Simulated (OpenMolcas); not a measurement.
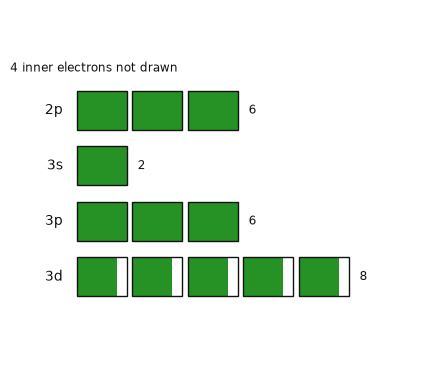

The outer shells of the leading configuration of the lowest level: a box for each of the 2l + 1 orbitals, shaded by the share of the shell that is filled, with the electron count at the right.

# Run report: Cu³⁺, multiconfigurational calculation

System: Cu³⁺, among 4 point charges of −1 e at 1.81 Å, tetrahedron (Td), whose field is part of the energies.
Method: state-averaged CASSCF, active space 8 electrons in the shell 3d, basis ANO-RCC-VTZP, DKH2 scalar Hamiltonian, spin-orbit coupling by RASSI with atomic mean-field integrals (OpenMolcas).

### Input file
```
&GATEWAY
Coord
1

Cu 0.0 0.0 0.0
Basis=ANO-RCC-VTZP
Group=NoSym
NoMove
AngMom=0.0 0.0 0.0
AMFI
XField
4 Angstrom 0
1.045004 1.045004 1.045004 -1.000000
1.045004 -1.045004 -1.045004 -1.000000
-1.045004 1.045004 -1.045004 -1.000000
-1.045004 -1.045004 1.045004 -1.000000
&SEWARD
&RASSCF
FileOrb=start.orb
Symmetry=1
Spin=3
nActEl=8 0 0
Inactive=9
Ras2=5
CIRoot=10 10 1
SDav=10
CIMx=300
Iter=120 100
PrWF=0.3
OrbListing=Nothing
MaxOrb=0
>>> COPY $Project.JobIph JOB001
&RASSCF
FileOrb=start.orb
Symmetry=1
Spin=1
nActEl=8 0 0
Inactive=9
Ras2=5
CIRoot=15 15 1
SDav=15
CIMx=300
Iter=120 100
PrWF=0.3
OrbListing=Nothing
MaxOrb=0
>>> COPY $Project.JobIph JOB002
&RASSI
NrOfJobIphs=2 10 15
1 2 3 4 5 6 7 8 9 10
1 2 3 4 5 6 7 8 9 10 11 12 13 14 15
IphNames
JOB001
JOB002
EJob
SpinOrbit
DIPRint=1.0
SOCoupling=1000.0
Subsets=2
Property=9
'ANGMOM' 1 'ANGMOM' 2 'ANGMOM' 3 'MLTPL  1' 1 'MLTPL  1' 2 'MLTPL  1' 3
'AMFI' 1 'AMFI' 2 'AMFI' 3
SOProperty=3
'ANGMOM' 1 'ANGMOM' 2 'ANGMOM' 3
```

The file start.orb holds starting orbitals from an earlier step. A driver script formed the levels outside the program, from RASSI's spin-orbit matrix and the active-space energies, averaged over the components of each term or state.

Hardware: 1 thread of Arm Neoverse V1, 24 GiB of memory available, shared host.

Command:
```bash
OMP_NUM_THREADS=1 MOLCAS_MEM=1689 MOLCAS_PROJECT=a pymolcas a.inp > a.log  # once for each step of the input, in one work folder
```

### Output (extracts)
```
--- SEWARD ---
Basis set label: CU.ANO-RCC...6S5P3D2F1G.

      Electronic valence basis set:
      ------------------
      Associated Effective Charge  29.000000 au
      Associated Actual Charge     29.000000 au
      Nuclear Model: Point charge

      Shell  nPrim  nBasis  Cartesian Spherical Contaminant
         s      21       6        X
         p      15       5        X
         d      10       3                 X
         f       6       2                 X
         g       4       1                 X
                  Relativistic Douglas-Kroll-Hess integrals:
                    - DKH order of Hamiltonian: 2
                    - DKH order of Properties : 0
                  Atomic mean-field integrals
--- RASSCF ---
Wave function specifications:
      -----------------------------

      Number of closed shell electrons          18
      Number of electrons in active shells       8
      Max number of holes in RAS1 space          0
      Max nr of electrons in RAS3 space          0
      Number of inactive orbitals                9
      Number of active orbitals                  5
      Number of secondary orbitals              45
      Spin quantum number                      1.0
      State symmetry                             1
Orbital specifications:
      -----------------------

      Symmetry species                           1
                                                 a
      Frozen orbitals                            0
      Inactive orbitals                          9
      Active orbitals                            5
      RAS1 orbitals                              0
      RAS2 orbitals                              5
      RAS3 orbitals                              0
      Secondary orbitals                        45
      Deleted orbitals                           0
      Number of basis functions                 59
      Number of CSFs                            10
      Number of root(s) required                10
      Iter CI   SX   CI       RASSCF       Energy    max ROT     max BLB   max BLB  Level Ln srch  Step   QN
          iter iter root      energy       change     param      element    value   shift minimum  type update
 Nr of preliminary CI iterations:   1
      Total energies have been shifted. Add                -1000.00 au
        1   1   10    0  -653.97840933    0.00E+00  -1.54E-01*  13  30 1  7.46E-01*  0.00   0.00    SX    NO
        2   1   12    0  -654.34543156   -3.67E-01*  5.42E-02    7  21 1  4.61E-01*  0.00   0.00    SX    NO
        3   1   12    0  -654.40765024   -6.22E-02*  5.50E-02    9  23 1 -2.74E-01*  0.00   0.00    SX    NO
        4   1   12    0  -654.43355999   -2.59E-02*  4.05E-02    9  23 1  2.14E-01*  0.00   0.00    SX    NO
        5   1   12    0  -654.44562314   -1.21E-02* -1.63E-02    9  23 1 -1.63E-01*  0.00   0.56    LS   YES
        6   1   10    0  -654.46433921   -1.87E-02*  2.26E-03   12  29 1  1.20E-02*  0.00   1.08    QN   YES
        7   1    8    0  -654.46447450   -1.35E-04* -3.73E-05    9  23 1  6.23E-04*  0.00   0.98    QN   YES
        8   1    7    0  -654.46447467   -1.67E-07*  8.90E-06    6  17 1 -7.24E-05   0.00   1.10    QN   YES
        9   1    5    0  -654.46447467   -3.29E-09   1.57E-06   10  23 1 -4.28E-06   0.00   1.08    QN   YES
      Convergence after  9 iterations
       10   1    5    0  -654.46447467   -4.62E-11   1.57E-06    6  17 1  1.00E-06   0.00   1.08    QN   YES
      Natural orbitals and occupation numbers for root  1
      sym 1:   1.166701   1.833299   1.833299   1.166701   2.000000
      Natural orbitals and occupation numbers for root  2
      sym 1:   1.819497   1.180503   2.000000   1.180503   1.819497
      Natural orbitals and occupation numbers for root  3
      sym 1:   2.000000   1.176026   1.823974   1.823974   1.176026
::    RASSCF root number  1 Total energy:  -1654.49698518
::    RASSCF root number  2 Total energy:  -1654.49698518
::    RASSCF root number  3 Total energy:  -1654.49698518
::    RASSCF root number  4 Total energy:  -1654.49453145
::    RASSCF root number  5 Total energy:  -1654.49453145
::    RASSCF root number  6 Total energy:  -1654.49453145
::    RASSCF root number  7 Total energy:  -1654.49147035
::    RASSCF root number  8 Total energy:  -1654.39290882
::    RASSCF root number  9 Total energy:  -1654.39290882
::    RASSCF root number 10 Total energy:  -1654.39290882
--- RASSCF ---
Wave function specifications:
      -----------------------------

      Number of closed shell electrons          18
      Number of electrons in active shells       8
      Max number of holes in RAS1 space          0
      Max nr of electrons in RAS3 space          0
      Number of inactive orbitals                9
      Number of active orbitals                  5
      Number of secondary orbitals              45
      Spin quantum number                      0.0
      State symmetry                             1
Orbital specifications:
      -----------------------

      Symmetry species                           1
                                                 a
      Frozen orbitals                            0
      Inactive orbitals                          9
      Active orbitals                            5
      RAS1 orbitals                              0
      RAS2 orbitals                              5
      RAS3 orbitals                              0
      Secondary orbitals                        45
      Deleted orbitals                           0
      Number of basis functions                 59
      Number of CSFs                            15
      Number of root(s) required                15
      Iter CI   SX   CI       RASSCF       Energy    max ROT     max BLB   max BLB  Level Ln srch  Step   QN
          iter iter root      energy       change     param      element    value   shift minimum  type update
 Nr of preliminary CI iterations:   1
      Total energies have been shifted. Add                -1000.00 au
        1   1    9    0  -654.36551116    0.00E+00   3.29E-03   13  30 1 -1.12E-02*  0.00   0.00    SX    NO
        2   1   10    0  -654.36561111   -9.99E-05* -1.36E-03    9  21 1 -8.69E-03*  0.00   0.00    SX    NO
        3   1    9    0  -654.36562625   -1.51E-05* -1.19E-03    9  21 1  5.66E-03*  0.00   0.00    SX    NO
        4   1    9    0  -654.36563518   -8.94E-06*  9.31E-04    9  21 1 -4.73E-03*  0.00   0.00    SX    NO
        5   1    9    0  -654.36564089   -5.71E-06*  4.13E-04    9  21 1  3.75E-03*  0.00   0.56    LS   YES
        6   1    5    0  -654.36565096   -1.01E-05*  2.01E-06    6  17 1  1.58E-05   0.00   1.00    QN   YES
        7   1    3    0  -654.36565096   -2.96E-10   3.68E-07    6  17 1  4.08E-06   0.00   1.18    QN   YES
      Convergence after  7 iterations
        8   1    3    0  -654.36565096   -1.07E-11   3.68E-07   13  22 1 -3.41E-07   0.00   1.18    QN   YES
      Natural orbitals and occupation numbers for root  1
      sym 1:   1.471607   1.439500   1.717999   1.399709   1.971185
      Natural orbitals and occupation numbers for root  2
      sym 1:   1.980831   1.689831   1.405069   1.450209   1.474059
      Natural orbitals and occupation numbers for root  3
      sym 1:   1.515099   1.653339   1.991477   1.408428   1.431656
::    RASSCF root number  1 Total energy:  -1654.41103838
::    RASSCF root number  2 Total energy:  -1654.41103838
::    RASSCF root number  3 Total energy:  -1654.41103838
::    RASSCF root number  4 Total energy:  -1654.40949982
::    RASSCF root number  5 Total energy:  -1654.40949982
::    RASSCF root number  6 Total energy:  -1654.36376407
::    RASSCF root number  7 Total energy:  -1654.36376407
::    RASSCF root number  8 Total energy:  -1654.36376407
::    RASSCF root number  9 Total energy:  -1654.36243256
::    RASSCF root number 10 Total energy:  -1654.36243256
::    RASSCF root number 11 Total energy:  -1654.36219470
::    RASSCF root number 12 Total energy:  -1654.36219470
::    RASSCF root number 13 Total energy:  -1654.36219470
::    RASSCF root number 14 Total energy:  -1654.36165642
::    RASSCF root number 15 Total energy:  -1654.16825174
--- RASSI ---
SPIN-FREE ENERGIES:
  (Shifted by EMIN (a.u.) =      -1654.4969851831)

 SF State       Relative EMIN(au)   Rel lowest level(eV)    D:o, cm**(-1)      L_eff

     1             0.0000000000        0.0000000000              0.0000         3.0
     2             0.0000000000        0.0000000000              0.0000         3.0
     3             0.0000000000        0.0000000000              0.0000         3.0
     4             0.0024537308        0.0667694156            538.5317         3.0
     5             0.0024537308        0.0667694156            538.5317         3.0
     6             0.0024537308        0.0667694156            538.5317         3.0
     7             0.0055148309        0.1500661935           1210.3655         3.0
    11             0.0859468015        2.3387316130          18863.1426         2.0
    12             0.0859468015        2.3387316130          18863.1426         2.0
    13             0.0859468015        2.3387316130          18863.1426         2.0
    14             0.0874853661        2.3805980883          19200.8185         2.0
    15             0.0874853661        2.3805980883          19200.8185         2.0
    10             0.1040763649        2.8320621644          22842.1218         1.0
     8             0.1040763649        2.8320621644          22842.1218         1.0
     9             0.1040763649        2.8320621644          22842.1218         1.0
    16             0.1332211083        3.6251310344          29238.6536         4.0
    17             0.1332211083        3.6251310344          29238.6536         4.0
    18             0.1332211083        3.6251310344          29238.6536         4.0
    19             0.1345526199        3.6613633110          29530.8867         4.0
    20             0.1345526199        3.6613633110          29530.8867         4.0
    21             0.1347904834        3.6678359058          29583.0917         4.0
    22             0.1347904834        3.6678359058          29583.0917         4.0
    23             0.1347904834        3.6678359058          29583.0917         4.0
    24             0.1353287674        3.6824833587          29701.2313         4.0
    25             0.3287334413        8.9452926426          72148.6508         0.0
     Dipole printing threshold changed to   1.00000000E+00

++ Dipole transition strengths (spin-free states):
   -----------------------------------------------
     for osc. strength at least  1.00000000E+00

  ( Max oscillator strength is only    3.8778460474896777E-008 )
--
Eigenvalues of complex Hamiltonian:
   -----------------------------------
  (Shifted by EMIN (a.u.) =      -1654.4969851831)

 SO State       Relative EMIN(au)   Rel lowest level(eV)    D:o, cm**(-1)     J-value

     1            -0.0062473476        0.0000000000              0.0000         3.2
     2            -0.0054832446        0.0207923035            167.7012         3.7
     3            -0.0054832446        0.0207923035            167.7012         3.1
     4            -0.0054832446        0.0207923035            167.7012         2.6
     5            -0.0047743538        0.0400822038            323.2848         3.2
     6            -0.0047743538        0.0400822038            323.2848         3.1
     7            -0.0031269678        0.0849098598            684.8442         3.0
     8            -0.0031269678        0.0849098598            684.8442         3.0
     9            -0.0031269678        0.0849098598            684.8442         3.5
    10             0.0037308091        0.2715194769           2189.9523         2.1
    11             0.0037308091        0.2715194769           2189.9523         2.0
    12             0.0037308091        0.2715194769           2189.9523         3.0
    13             0.0037870090        0.2730487546           2202.2867         2.3
    14             0.0037870090        0.2730487546           2202.2867         2.4
    15             0.0037870090        0.2730487546           2202.2867         2.4
    16             0.0044987815        0.2924170698           2358.5027         2.4
    17             0.0086524325        0.4054436732           3270.1238         1.1
    18             0.0086524325        0.4054436732           3270.1238         2.0
    19             0.0107373002        0.4621758131           3727.6993         1.9
    20             0.0107373002        0.4621758131           3727.6993         1.9
    21             0.0107373002        0.4621758131           3727.6993         1.2
    22             0.0845272478        2.4701025772          19922.7209         1.8
    23             0.0845272478        2.4701025772          19922.7209         1.2
    24             0.0845272478        2.4701025772          19922.7209         1.7
    25             0.0858021474        2.5047943645          20202.5290         1.1
    26             0.0858021474        2.5047943645          20202.5290         2.0
    27             0.1039888092        2.9996786418          24194.0399         1.8
    28             0.1039888092        2.9996786418          24194.0399         1.0
    29             0.1039888092        2.9996786418          24194.0399         1.8
    30             0.1042112774        3.0057323092          24242.8660         2.0
    31             0.1042112774        3.0057323092          24242.8660         1.0
    32             0.1061185530        3.0576319230          24661.4646         0.6
    33             0.1061185530        3.0576319230          24661.4646         1.0
    34             0.1061185530        3.0576319230          24661.4646         0.6
    35             0.1077088406        3.1009058538          25010.4924         0.0
    36             0.1333444887        3.7984873764          30636.8668         3.4
    37             0.1333444887        3.7984873764          30636.8668         3.0
    38             0.1333444887        3.7984873764          30636.8668         3.1
    39             0.1346765782        3.8347353763          30929.2267         3.5
    40             0.1346765782        3.8347353763          30929.2267         2.9
    41             0.1349094108        3.8410710759          30980.3275         3.8
Weights of the five most important spin-orbit-free states for each spin-orbit state.

 SO State  Total energy (au)           Spin-free states, spin, and weights
 -------------------------------------------------------------------------------------------------------
    1        -0.006247       1 1.0  0.3331    3 1.0  0.3331    2 1.0  0.3331   24 0.0  0.0008   10 1.0  0.0000
    2        -0.005483       2 1.0  0.3719    3 1.0  0.2145    1 1.0  0.1585    6 1.0  0.1203    4 1.0  0.0740
    3        -0.005483       1 1.0  0.2818    3 1.0  0.2535    2 1.0  0.2097    4 1.0  0.0903    6 1.0  0.0886
    4        -0.005483       1 1.0  0.3046    3 1.0  0.2770    2 1.0  0.1633    5 1.0  0.1189    4 1.0  0.0899
    5        -0.004774       5 1.0  0.3315    3 1.0  0.2747    6 1.0  0.2058    2 1.0  0.1328    1 1.0  0.0351
    6        -0.004774       4 1.0  0.3517    1 1.0  0.2599    6 1.0  0.1653    2 1.0  0.1623    5 1.0  0.0396
    7        -0.003127       6 1.0  0.2642    5 1.0  0.2519    7 1.0  0.2460    2 1.0  0.1086    1 1.0  0.1053
    8        -0.003127       6 1.0  0.2589    4 1.0  0.2529    7 1.0  0.2460    2 1.0  0.1084    3 1.0  0.1055
    9        -0.003127       4 1.0  0.2633    5 1.0  0.2598    7 1.0  0.2460    1 1.0  0.1086    3 1.0  0.1084
   10         0.003731       6 1.0  0.3632    5 1.0  0.2474    4 1.0  0.1349    2 1.0  0.1234    1 1.0  0.0872
   11         0.003731       6 1.0  0.3638    4 1.0  0.2523    5 1.0  0.1293    2 1.0  0.1244    3 1.0  0.0849
   12         0.003731       5 1.0  0.3687    4 1.0  0.3583    3 1.0  0.1257    1 1.0  0.1221    6 1.0  0.0185
```

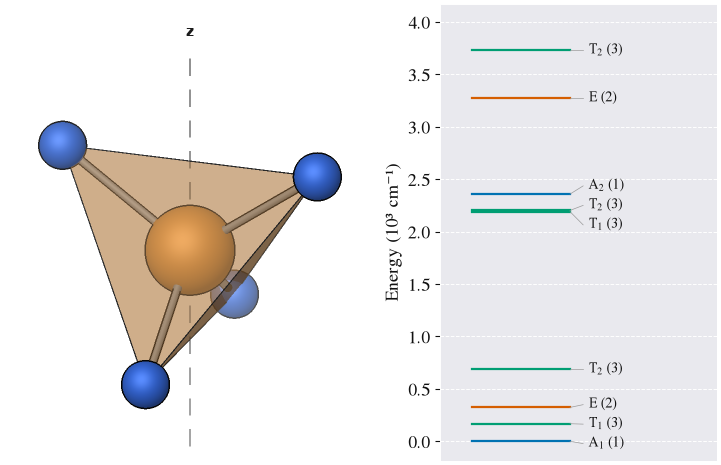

Cu³⁺ (3d⁸) among 4 point charges of −1 e at 1.81 Å, arranged as: tetrahedron (Td), with its levels. Labels give the representation in O, Td, D4 or D3 as the site allows (double group for half-integer spin) where it could be assigned and, in brackets, the degeneracy; spin-free states, where drawn, share the zero of the spin-orbit levels. The ground level is A₁, non-degenerate, 100 % from states of spin multiplicity 3. The next level lies at 168 cm⁻¹ (T₁).

### Summary

| quantity | value |
| --- | --- |
| outcome | converged |
| energy of the lowest spin-free term | −1654.49699 hartree |
| energy of the lowest spin-orbit level | −1654.50323 hartree |
| largest spread among components of a term | 0.0 cm⁻¹ |
| wall time | 6.3 s |

### Remarks

Without dynamic correlation the splittings between terms come out too large, often by 20 to 50 %. Caveats: point charges lack covalency, field too small at true ligand charges.
